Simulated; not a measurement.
# ZnBH3S: single-point calculation

System: ZnBH3S, multiplicity 3, SMILES B[S][ZnH].
Method: UKS PBE0-d3bjatm/STO-3G.

The geometry comes from this level: PBE0-D4/def2-TZVP. Figures and captions count atoms from 1; the log counts them from 0 in places.

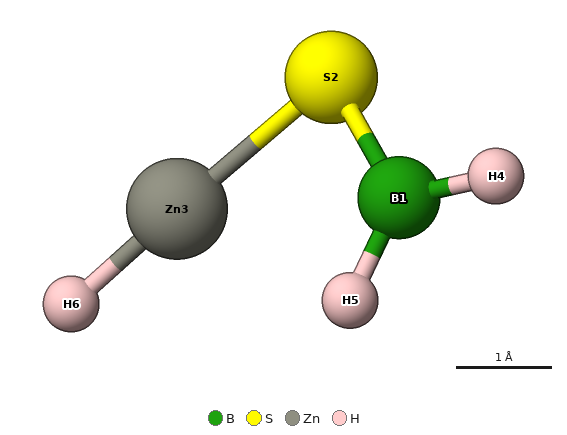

The structure as given in the input (ball-and-stick view, seen at a tilt; atoms are numbered from 1 in the order of the input). Sticks mark near contacts.

## The input
```yaml
crystal:
  periodic: [false, false, false]
  atoms:
    - {symbol: B, position_ang: [-0.734215, 0.202122, -0.896285]}
    - {symbol: S, position_ang: [-0.747096, -1.289401, 0.067813]}
    - {symbol: Zn, position_ang: [0.902101, -0.471780, 1.248065]}
    - {symbol: H, position_ang: [-1.516334, 0.321583, -1.790379]}
    - {symbol: H, position_ang: [0.040762, 1.097568, -0.674838]}
    - {symbol: H, position_ang: [2.054772, 0.139908, 2.045624]}
basis:
  gaussian: {orbitals: STO-3G, final_grid: {core_spheres: 8, valence_spheres: 7, degree: 23}, nuclear_model: gaussian}
magnetization: {spin_polarized: true, initial_magnetization: 2}
hamiltonian: {xc: {name: PBE0}, dispersion: d3bjatm}
output: {forces: true}
```

Launched with:
```bash
dft run in.yaml --threads 2 --pin off --events-out ev --progress --plain --max-ram 32768MiB --backend cpu
```

## Log
```
Functional definition: PBE0
  name "PBE0"
  cite "Adamo & Barone, J. Chem. Phys. 110, 6158 (1999) doi:10.1063/1.478522"
  cite "Perdew, Burke & Ernzerhof, Phys. Rev. Lett. 77, 3865 (1996) doi:10.1103/PhysRevLett.77.3865"
  parent pbe
  parameter a = 0.25
  parameter kappa = 0.804
  parameter beta = 0.06672455060314922
  exchange = (1 - a)*pbe_x(kappa = kappa, mu = beta*pi^2/3) + a*exact_x
  correlation = pbe_c(beta = beta)
364 factors; integrals over basis functions are off by at most 2.5e-4 eV
mean field evaluation 1: about -58377.1370 eV, gradient 1.6e2 eV
mean field evaluation 2: about -58882.0933 eV, gradient 5.8e1 eV
mean field evaluation 4: about -57926.8174 eV, gradient 1.5e2 eV
mean field evaluation 8: about -58919.3225 eV, gradient 1.0e2 eV
mean field evaluation 16: about -59277.1744 eV, gradient 5.6e-1 eV
mean field evaluation 32: about -59276.9772 eV, gradient 1.8e-5 eV
mean field evaluation 64: about -59276.8633 eV, gradient 1.3e0 eV
mean field -59276.97716713 eV, -2178.3887315137 hartree, gradient 1.6e-8 eV, S^2 2.084179; 6 other end points of the search recorded, 0 dependent functions left out
the calculation of the forces begins
reference -59276.97717715 eV, -2178.3887318821 hartree; 28, 26 occupied and 7, 9 virtual orbitals, 364 factors
Total energy: -59277.08491923 eV, -2178.3926913306 hartree
Atom 0 at    -0.734215     0.202122    -0.896285 Å, force    -0.186832    -0.512050     0.143381 eV/Å
Atom 1 at    -0.747096    -1.289401     0.067813 Å, force     1.509019     1.989738     0.265046 eV/Å
Atom 2 at     0.902101    -0.471780     1.248065 Å, force     1.201379     0.399004     0.988813 eV/Å
Atom 3 at    -1.516334     0.321583    -1.790379 Å, force     0.531091    -0.060934     0.592314 eV/Å
Atom 4 at     0.040762     1.097568    -0.674838 Å, force    -0.495661    -0.549979    -0.156694 eV/Å
Atom 5 at     2.054772     0.139908     2.045624 Å, force    -2.558996    -1.265779    -1.832860 eV/Å
Dipole moment:     0.125890    -0.099816     0.196162 e Å
```

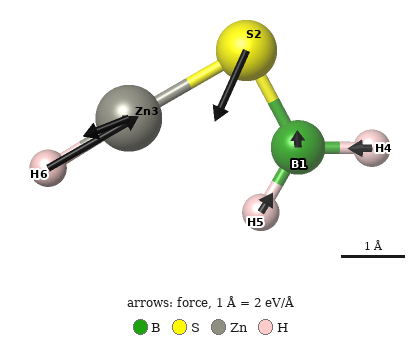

Forces on the atoms as black arrows (ball-and-stick view, seen on its broad side; atoms are numbered from 1 in the order of the input). The largest act on H6 (3.39 eV/Å); S2 (2.51 eV/Å); Zn3 (1.61 eV/Å). The geometry is not a stationary point of this energy.

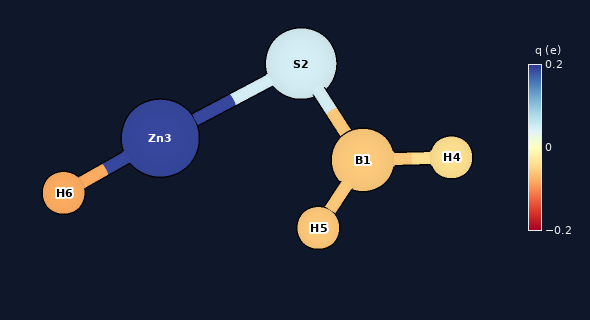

Mulliken charges, as the colour of each atom (ball-and-stick view, seen at a tilt; atoms are numbered from 1 in the order of the input). By element: B −0.06, S +0.05, Zn +0.19 and H −0.08 to −0.04 e.

## Results in brief

- outcome: converged
- total energy: −59277.0849 eV
- mean-field energy: −59276.9772 eV
- dispersion energy: −0.1077 eV
- ⟨S²⟩: 2.084
- SCF solution under orbital rotations: stable
- largest force (length of the vector): 3.393 eV/Å
- dipole moment: 1.22 D
- hardware: 2 CPU threads, shared host
- wall time: 4.6 s (CPU time 8.8 s)
- peak memory: 0.67 GiB

Hardware used: 2 threads of AMD EPYC 7R13. The machine was shared with other jobs. The program was a development build.
